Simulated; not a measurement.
# Simulated XPS, UPS and emission spectra of YNb6Sn6

Aim: the valence spectrum of YNb6Sn6 from He I to hard X-rays, and which orbitals make each feature. Spin–orbit coupling is left out of the bands throughout.

Calculated with an electronic-structure code; DFT, PBEsol, plane-wave PAW, default files, scalar-relativistic, in the first sound run; inputs show where later runs differ.

## Step 1: Starting point

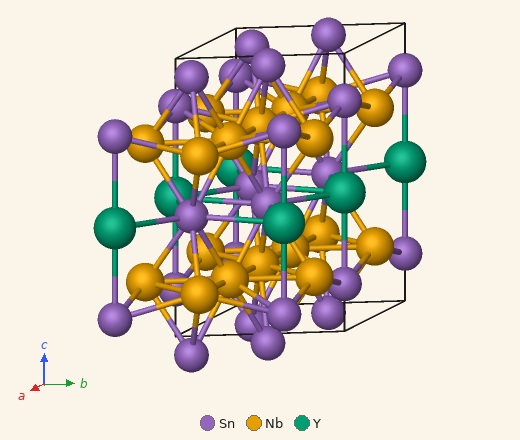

The cell as given, slightly off an axis (tin purple, niobium orange, yttrium teal). 2×1×1 cells are drawn. Some periodic images of atoms are drawn too.

## Step 2: The base run

The base run gives the projected DOS, from which the spectra are built. The DOS is taken on a denser mesh than the density.

The input, input.yaml:

```yaml
crystal:
  lattice:
    - [5.7498, 0.0, 0.0]
    - [-2.8749, 4.9794728667, 0.0]
    - [0.0, 0.0, 9.5003]
  atoms:
    - { symbol: Sn, position: [0.3333333333, 0.6666666667, 0.5] }
    - { symbol: Sn, position: [0.6666666667, 0.3333333333, 0.5] }
    - { symbol: Sn, position: [0.3333333333, 0.6666666667, 0.0] }
    - { symbol: Sn, position: [0.6666666667, 0.3333333333, 0.0] }
    - { symbol: Sn, position: [0.0, 0.0, 0.82954] }
    - { symbol: Sn, position: [0.0, 0.0, 0.17046] }
    - { symbol: Nb, position: [0.5, 0.0, 0.74926] }
    - { symbol: Nb, position: [0.5, 0.5, 0.74926] }
    - { symbol: Nb, position: [0.0, 0.5, 0.74926] }
    - { symbol: Nb, position: [0.0, 0.5, 0.25074] }
    - { symbol: Nb, position: [0.5, 0.5, 0.25074] }
    - { symbol: Nb, position: [0.5, 0.0, 0.25074] }
    - { symbol: "Y", position: [0.0, 0.0, 0.5] }
kpoints:
  mp_grid: { grid: [6, 6, 4] }
  band_path:
    path:
      - [[0.0, 0.0, 0.0], [0.5, 0.0, 0.0], [0.333333, 0.333333, 0.0], [0.0, 0.0, 0.0], [0.0, 0.0, 0.5], [0.5, 0.0, 0.5], [0.333333, 0.333333, 0.5], [0.0, 0.0, 0.5]]
      - [[0.5, 0.0, 0.5], [0.5, 0.0, 0.0]]
      - [[0.333333, 0.333333, 0.5], [0.333333, 0.333333, 0.0]]
    npoints: 6
scf:
  occupations: { method: fermi_dirac, width: 0.05 }
  n_extra_bands: 30
hamiltonian:
  xc: pbesol
  pseudopotentials: { kind: paw }
output:
  forces: true
  stress: true
  dos:
    projected: true
    de: 0.05
    e_range: [-36, 12]
    nscf_kmesh: { grid: [12, 12, 6] }
  fatbands: true
```

Run with:

```bash
$ dft run input.yaml --threads 4 --pin off --max-ram 8192MiB --backend cpu --events-out ev --progress --plain --runs-dir out
```

Numbers of over 12 decimals in the logs are rounded to 6 here.

What it wrote:

```text
scf.n_extra_bands = 30 over 87 filled bands (N_el = 173.0): the run solves 117 bands
Engine: dft, x86_64-unknown-linux-gnu
Pseudopotentials: kind: paw
Pseudopotential: Sn, paw, valence charge 14, recommended cutoff 420 eV (normal), Sn.paw
Pseudopotential: Nb, paw, valence charge 13, recommended cutoff 420 eV (normal), Nb.paw
Pseudopotential: Y, paw, valence charge 11, recommended cutoff 420 eV (normal), Y.paw
Functional definition: PBEsol
  exchange = pbesol_x
  correlation = pbesol_c
Crystal: 13 atoms, lattice volume = 272.003 Å³
Basis set: ecut = 420 eV, 5299 PW (Γ), exchange–correlation on 80×80×128 points (8 copies of the dense FFT grid, shifted against one another)
Bands: 117, of which v1, the nominal top of the filled ones, is band 87 counted from 1 (86 counted from 0)
Symmetry: 24 space group operations
Space group: P6/mmm (ITA 191), of the structure as read, at distance tolerance 6.5e-5 Å
k-points: 21 of 144
Non-local potential: Sn, projectors of the file, l = 0: 2, l = 1: 2, l = 2: 2, l = 3: 2
Non-local potential: Nb, projectors of the file, l = 0: 3, l = 1: 2, l = 2: 2, l = 3: 1
Non-local potential: Y, projectors of the file, l = 0: 3, l = 1: 2, l = 2: 2, l = 3: 1
PAW form: soft (Blöchl's): semilocal exchange-correlation on the pseudo side does not see the compensation charge
PAW frozen core: Sn, regenerated for the run's functional, and the local potential with it (the file was generated under x = pbe(κ = 0.804, μ = 0.219515), c = pbe(β = 0.066725))
PAW frozen core: Nb, regenerated for the run's functional, and the local potential with it (the file was generated under x = pbe(κ = 0.804, μ = 0.219515), c = pbe(β = 0.066725))
PAW frozen core: Y, regenerated for the run's functional, and the local potential with it (the file was generated under x = pbe(κ = 0.804, μ = 0.219515), c = pbe(β = 0.066725))
PAW one-centre angular grid: Sn, 590 points (default); XC on 64 Gauss nodes
PAW one-centre angular grid: Nb, 590 points (default); XC on 64 Gauss nodes
PAW one-centre angular grid: Y, 590 points (default); XC on 64 Gauss nodes
Initial density: superposition of atomic densities (neutral atoms: chi_scale 0, normalization atom), corrected by the library's trained network
Initial wavefunctions: pseudopotential atomic-orbital guess
Functional: x = pbesol(κ = 0.804, μ = 0.123457), c = pbesol(β = 0.046)
SCF iter   1: F=—  HF=-66471.285872 eV  |F-HF|=—  |Δ(HF+E_count)|=         —  Δρ=4.31e-3  dr2=4.15e-2  ethr=1.77e-3  ⟨swp⟩=5.5  Hψ=9366  notcnv=0  defer=90
preconditioner: auto → Kerker (q_TF=auto, 2.530 Å⁻¹)  [metal: Δε(μ)=0.083 eV  Ē_g=15.889 eV  σ=0.050 eV  W_gap=0.39  n_scr=72 (ndim 8)  ℏωp=25.0 eV  f_vac=0.000  D(μ)=2.22/eV (n_scr^D=2)]
SCF iter   2: F=—  HF=-66471.277721 eV  |F-HF|=—  |Δ(HF+E_count)|=   8.15e-3  Δρ=2.31e-3  dr2=1.45e-2  ethr=2.40e-5  ⟨swp⟩=2.9  Hψ=4281  notcnv=0  defer=198
SCF iter   3: F=—  HF=-66471.274257 eV  |F-HF|=—  |Δ(HF+E_count)|=   3.46e-3  Δρ=4.50e-4  dr2=1.45e-3  ethr=8.38e-6  ⟨swp⟩=2.7  Hψ=3503  notcnv=0  defer=198
SCF iter   4: F=—  HF=-66471.274023 eV  |F-HF|=—  |Δ(HF+E_count)|=   2.33e-4  Δρ=1.16e-4  dr2=1.76e-4  ethr=8.35e-7  ⟨swp⟩=2.0  Hψ=2608  notcnv=0  defer=198
SCF iter   5: F=—  HF=-66471.274003 eV  |F-HF|=—  |Δ(HF+E_count)|=   2.03e-5  Δρ=3.28e-5  dr2=1.71e-5  ethr=1.02e-7  ⟨swp⟩=2.0  Hψ=2500  notcnv=0  defer=198
SCF iter   6: F=—  HF=-66471.274278 eV  |F-HF|=—  |Δ(HF+E_count)|=   2.75e-4  Δρ=9.83e-6  dr2=9.02e-7  ethr=9.90e-9  ⟨swp⟩=2.0  Hψ=2573  notcnv=0  defer=198
SCF iter   7: F=-66471.274278 eV  HF=-66471.274278 eV  |F-HF|=9.98e-8  |Δ(HF+E_count)|=   1.37e-7  Δρ=3.84e-6  dr2=9.75e-8  ethr=5.78e-11  ⟨swp⟩=9.0  Hψ=12205  notcnv=0
SCF 1 converged in 7 iterations: F = -66471.274278 eV  dr2 = 9.75e-8
  greatest PAW one-centre occupation: 0.998 electrons in one spin orbital (limit 2), on the Nb atom at site 10 (counted from 0), in its partial waves of l = 0
NSCF: frozen V_eff on 57 k-points
NSCF: frozen V_eff on 76 k-points
SCF converged after 7 iterations
Free energy (F): -66471.274278 eV
Harris-Foulkes:  -66471.274278 eV  (|F-HF|=9.98e-8)
Internal energy: -66471.253773 eV  (E = F + TS)
E sigma→0 (E₀):  -66471.264025 eV
Entropy (-TS):   -0.020505 eV (-1.577 meV/atom)
Fermi energy:    14.804343 eV
--- Per-component energies (eV) ---
  E_band       = -859.081143
  E_kinetic    = 3809.114273
  E_local      = -9634.995444  (includes V_loc(G=0)·N_el)
  E_nonlocal   = 601.505501
  E_hartree    = 4641.797908
  E_xc         = -3496.777466
  E_vxc        = -2059.964080  (∫ρ·V_xc dr)
  E_paw        = -45285.168029  (= ΣΔE_a)
  E_vpaw       = -2858.335864  (= ΣTr[D̂ρ^β])
  E_aug_tail   = 0.000028  (compensation charges beyond the density's cutoff)
  E_ewald      = -17109.720607
  E_core_change = 2.990065  (= ΣΔE_core)
  E_smearing   = -0.020505  (= −TS)
  E_closure    = 0.000000  (closes the sum)
  Σ components = -66471.274278   (vs F -66471.274278, Δ=0.00e0)
--- Forces (eV/Å), atoms counted from 1 ---
  atom   1  Sn     0.00000000     0.00000000    -0.00000000
  atom   2  Sn    -0.00000000    -0.00000000     0.00000000
  atom   3  Sn     0.00000000    -0.00000000    -0.00000000
  atom   4  Sn    -0.00000000     0.00000000     0.00000000
  atom   5  Sn     0.00000000    -0.00000000    -0.02523916
  atom   6  Sn     0.00000000     0.00000000     0.02523916
  atom   7  Nb    -0.00000000     0.00000000     0.02358798
  atom   8  Nb    -0.00000000     0.00000000     0.02358798
  atom   9  Nb     0.00000000     0.00000000     0.02358798
  atom  10  Nb     0.00000000     0.00000000    -0.02358798
  atom  11  Nb     0.00000000     0.00000000    -0.02358798
  atom  12  Nb     0.00000000     0.00000000    -0.02358798
  atom  13  Y      0.00000000     0.00000000     0.00000000
  max |Σ_I F_I| component: 1.39e-17 eV/Å
--- Stress (GPa, compression-positive) ---
       -1.095087       0.000000       0.000000
       -0.000000      -1.095087       0.000000
        0.000000       0.000000      -0.328213
  P = ⅓ Tr σ = -0.8395 GPa (-8.395 kbar)
--- Band table (eV; the first three rows and the last of 21) ---
  k-point 0: bands = [... 83 lower, 13.5255, 14.2285, 14.2285, 14.4607, 15.5266, 15.5266, 16.7346, 16.8735, ... 26 higher]
  k-point 1: bands = [... 83 lower, 13.7742, 13.7742, 14.1888, 14.1888, 15.9774, 15.9774, 16.3575, 16.7603, ... 26 higher]
  k-point 2: bands = [... 83 lower, 14.0222, 14.0222, 14.0711, 14.0711, 15.9197, 16.6036, 16.6036, 16.8166, ... 26 higher]
  k-point 20: bands = [... 83 lower, 14.1285, 14.2149, 14.2149, 15.3903, 15.6098, 15.6098, 15.6510, 15.6510, ... 26 higher]
```

Wall time 49 s (4 threads of Intel Xeon at 2.60GHz (Ice Lake), shared host); peak memory 1.7 GiB.

Numbers from this step:

| Property | Result |
| --- | --- |
| free energy | -66471.2743 eV |
| energy at zero smearing | -66471.2640 eV |
| smearing term TS | 0.02051 eV |
| Fermi energy | 14.80 eV |
| symmetry operations | 24 |
| pressure | -0.8395 GPa |
| zero of energy | Fermi level |
| share of occupied states in no projected shell | 0.0033 of the occupied states in the window |
| DOS at the Fermi level | 2.146 states/eV/cell |

Electronic bands along the path, in eV, zero at the Fermi level; # counts the bands kept:

```
    point    #25    #26    #27    #28    #29    #30   #31   #32
        Γ  -1.26  -1.26  -0.56  -0.56  -0.33   0.74  0.74  1.95
        M  -0.53  -0.43  -0.38  -0.27   0.05   0.17  0.23  0.58
        K  -0.52  -0.52  -0.20  -0.20  -0.06  -0.06  0.59  0.68
        Γ  -1.26  -1.26  -0.56  -0.56  -0.33   0.74  0.74  1.95
        A  -1.28  -0.76  -0.76  -0.71  -0.71   1.13  1.82  1.82
        L  -0.55  -0.51  -0.46  -0.02   0.17   0.28  0.41  0.57
        H  -0.66  -0.66  -0.57  -0.57   0.60   0.82  0.82  0.86
        A  -1.28  -0.76  -0.76  -0.71  -0.71   1.13  1.82  1.82
jump to L  -0.55  -0.51  -0.46  -0.02   0.17   0.28  0.41  0.57
        M  -0.53  -0.43  -0.38  -0.27   0.05   0.17  0.23  0.58
jump to H  -0.66  -0.66  -0.57  -0.57   0.60   0.82  0.82  0.86
        K  -0.52  -0.52  -0.20  -0.20  -0.06  -0.06  0.59  0.68
```

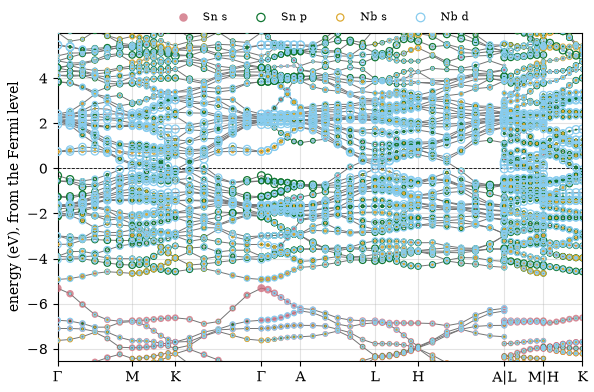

Electronic bands along the path; dots are coloured as in the legend, and their area grows with the weight.

The DOS has structure finer than the step of the table below, so its rows give means over 2.5 eV, whole bins alone (the curve runs from -32.9 to 5.12 eV). Peaks (eV: height): total -30.88: 73.9, -22.38: 40, -20.88: 265, -20.68: 180; Nb 4d -1.57: 13.9, -1.07: 9.84, -0.78: 9.43, 2.02: 13.0; Sn 5p -3.98: 4.60, -3.27: 4.83, -1.98: 4.41, -0.78: 4.72; Sn 5s -8.28: 2.29, -7.28: 3.31, -7.08: 4.79, -6.88: 5.49; Nb 5s -4.47: 1.08, -3.48: 0.865, -2.77: 0.717, 3.92: 0.787.

* holds the states left over by the projection beside any projected weight of its own, shared among the starred shells. DOS against E, zero at the Fermi level; means over each step; 7 of 12 lines; values in states/eV/cell:

```
E (eV)  total    Nb 4d    Sn 5p    Sn 5s    Nb 5s     Y 4d   Nb 5p*
 -30.0   14.0   0.0648    0.119   0.0181   0.0364  0.00584        0
 -27.5      0        0        0        0        0        0        0
 -25.0      0        0        0        0        0        0        0
 -22.5   2.40  0.00696   0.0263  0.00370  0.00526   5.9e-5   5.4e-4
 -20.0   24.0   0.0423  0.00952  0.00194   0.0121  0.00503   0.0101
 -17.5      0        0        0        0        0        0        0
 -15.0      0        0        0        0        0        0        0
 -12.5      0        0        0        0        0        0        0
 -10.0  0.805   0.0315   0.0718    0.408    0.249  0.00588  0.00877
  -7.5   3.91    0.686    0.381     2.28    0.353    0.101   0.0529
  -5.0   2.40    0.734     1.09    0.122    0.310   0.0575   0.0358
  -2.5   10.3     5.79     3.33    0.240    0.394    0.305    0.160
   0.0   8.91     5.99     1.72    0.170    0.123    0.606    0.224
   2.5   11.5     7.24     1.53    0.785    0.238     1.28    0.326
```

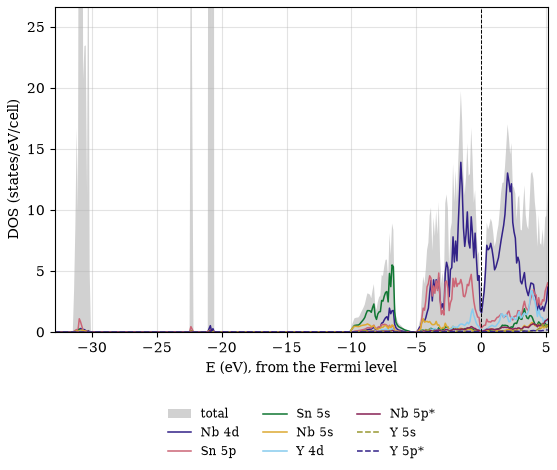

DOS against E. The peaks of deep states run off the scale.

Simulated valence spectra by photon energy, shown to 13 eV, since a deeper line would dwarf them at some energies; the 100 % can be that line's tail at the edge; this run's widths, added to any smearing of the DOS itself: Gaussian 0.35 eV, Lorentzian 0.05 eV. Table of intensity by binding energy, zero at the Fermi level; values in % of the maximum within 13 eV:

```
binding energy (eV)  21.2 eV  150 eV  250 eV  1486.7 eV  8047.8 eV
                  0     15.3    15.4    15.3       14.8       5.54
                  2     68.3    68.9    67.8       73.8       38.9
                  4     31.5    34.0    31.0       43.2       36.8
                  6    0.910    3.06    1.98       3.43       6.51
                  8     3.88    16.9    10.0       19.3       39.9
                 10    0.203    2.71    1.43       3.11       6.89
                 12        -  0.0834   0.143      0.358      0.198
```

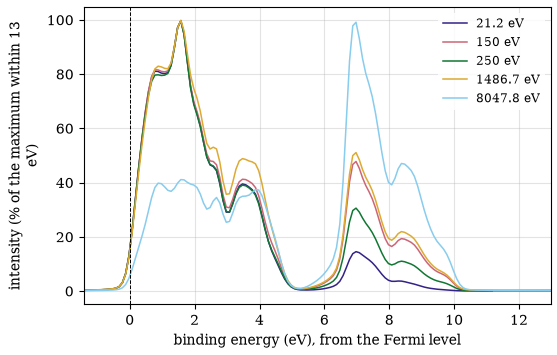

Intensity against binding energy.

Maxima picked by a test of local sharpness, so broad peaks and shoulders can be missing; peaks within 0.45 eV of a curve's cut are left out. Valence peaks, by row:

```
photon energy (eV)  binding energy (eV)  height (% of the maximum within 13 eV)  main shell  its share (%)
              21.2                    7                                   14.55       Nb 4d          83.77
              21.2                  3.5                                   39.53       Nb 4d          76.99
              21.2                 1.55                                     100       Nb 4d           87.6
              21.2                  0.8                                    81.3       Nb 4d          78.89
               150                30.85                                   568.2       Nb 4p          99.33
               150                22.35                                   159.9        Y 4p          99.13
               150                20.85                                   149.4       Sn 4d          97.65
               150                  8.4                                   19.38       Sn 5s          73.94
               150                 6.95                                   48.09       Sn 5s          67.28
               150                  3.5                                   41.31       Nb 4d          72.59
               150                 1.55                                     100       Nb 4d          86.32
               150                  0.8                                   81.81       Nb 4d          77.25
               250                30.85                                   540.5       Nb 4p          99.33
               250                22.35                                   138.7        Y 4p          95.72
               250                20.85                                    1569       Sn 4d           99.8
               250                  8.4                                   11.02       Sn 5s          62.94
               250                 6.95                                   30.72       Sn 5s             51
               250                  3.5                                   39.11       Nb 4d          79.39
               250                 1.55                                     100       Nb 4d          89.38
              1487                30.85                                    1627       Nb 4p          99.58
              1487                22.35                                   375.2        Y 4p          95.57
              1487                20.85                                    4562       Sn 4d          99.89
              1487                  8.4                                   21.97       Sn 5s          72.91
              1487                 6.95                                    51.4       Sn 5s          70.35
              1487                  3.5                                   48.86       Nb 4d          53.01
              1487                  2.6                                   53.27       Nb 4d           60.4
              1487                 1.55                                     100       Nb 4d          74.56
              1487                  0.9                                   82.95       Nb 4d          66.64
              8048                30.85                                    1369       Nb 4p          99.53
              8048                22.35                                   276.6        Y 4p          98.06
              8048                20.85                                    1082       Sn 4d          99.68
              8048                  8.4                                   47.22       Sn 5s          86.77
              8048                 6.95                                     100       Sn 5s          92.51
              8048                  3.9                                   37.58       Sn 5p          62.05
              8048                 2.65                                   34.57       Sn 5p          55.79
              8048                  1.6                                   41.26       Sn 5p          56.01
              8048                  0.9                                   39.93       Sn 5p           58.9
```

The intensity has structure finer than the step of the table below, so its rows give means over 2 eV, whole bins alone (the curve runs from -32.9 to 1.43 eV). Peaks (eV: height): Nb L-beta2 -1.5: 100.0; Y L-beta2 -0.9: 100.0.

Shapes are the site's partial DOS without matrix elements, which overweights lines from ligand s bands. The intensity by emission energy less the core level's binding energy, zero at the Fermi level; means over each step; values in % of the unpolarised maximum:

```
emission energy less the core level's binding energy (eV)  Nb L-beta2  Y L-beta2
                                                      -30       0.841      0.763
                                                      -28       0.319      0.262
                                                      -26       0.293      0.244
                                                      -24       0.378      0.309
                                                      -22       0.749      0.701
                                                      -20       0.855      0.908
                                                      -18       0.617      0.542
                                                      -16       0.755      0.656
                                                      -14        1.05      0.934
                                                      -12        1.66       1.57
                                                      -10        3.55       4.11
                                                       -8        10.5       14.7
                                                       -6        14.8       14.0
                                                       -4        41.1       28.7
                                                       -2        87.4       68.7
                                                        0        53.1       61.0
```

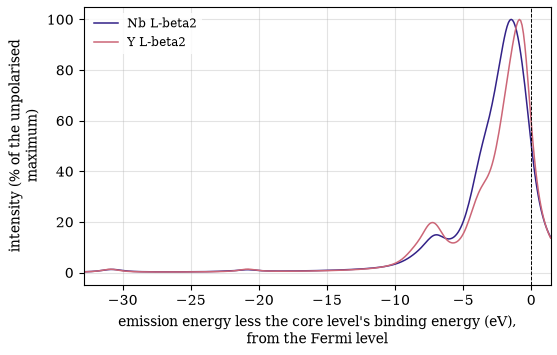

Intensity against emission energy less the core level's binding energy.

Shapes are the site's partial DOS without matrix elements, which overweights lines from ligand s bands. Emission peaks, by row:

```
      line  energy (eV)  height (%)
Nb L-beta2        -6.95       14.92
Nb L-beta2        -1.45         100
 Y L-beta2        -7.25       19.77
 Y L-beta2        -0.85         100
```

The spectra weight each projected shell by its atomic cross section (Dirac–Hartree–Slater) and angular factor, for linear light with the analyser at 10° from the polarisation. Broadening, on top of any smearing of the DOS itself: a Gaussian of 0.35 eV and a Lorentzian of 0.05 eV plus 0 times the binding energy (full widths), Fermi edge at 300 K. Curves are cut 10 eV under the photon energy, above any shell that the free atom's threshold puts out of reach, or at the lower edge of the window: 11.2 eV at 21.2 eV, 32.9 eV at 150 eV, 32.9 eV at 250 eV, 32.9 eV at 1486.7 eV and 32.9 eV at 8047.8 eV. A star in tables and legends marks shells that hold the states left over by the projection (0.3 % of the filled ones), a stand-in for orbitals that the files don't project on. Dipole terms alone, which is rough above 3 keV; no background, satellites or final-state effects.

How the area divides among the shells (%):

```
shell  21.2 eV  150 eV  250 eV  1486.7 eV  8047.8 eV
Sn 5s      0.0     7.0     1.9        1.7        8.8
Sn 5p     12.0     2.8     1.3        1.8        4.7
Sn 4d      0.0     8.8    53.0       59.0       28.6
Nb 4p      0.0    46.5    25.0       28.8       49.5
Nb 4d     81.2    23.8    13.9        4.4        1.3
 Y 4p      0.0     7.6     3.6        3.7        5.7
 Y 4d      6.5     2.0     0.9        0.2        0.1
```

The DOS rests on a finite mesh, so a small value at the Fermi level is uncertain. At the Fermi level the DOS is 2.15 states/eV a cell, and on the broadened curves Nb 4d holds 73 % of the total there.

(Continued in part 2 of 3.)

[Logs are printed without paths, hosts, clocks, repeated set-up lines and the standing remarks that a program may print on its own settings, such as how far it seeks lower states.]

[Hosts, paths, dates, database ids (printed as entryN), source tags and the programs' standing remarks are cut or masked in the printed files.]

[Maps of the electrostatic potential energy from the program leave out the sawtooth potential of an applied field or a dipole correction, so their vacuum need not be flat; work functions include it.]

[Peak lists hold at most the 14 tallest peaks of each spectrum; further lines can be left out.]
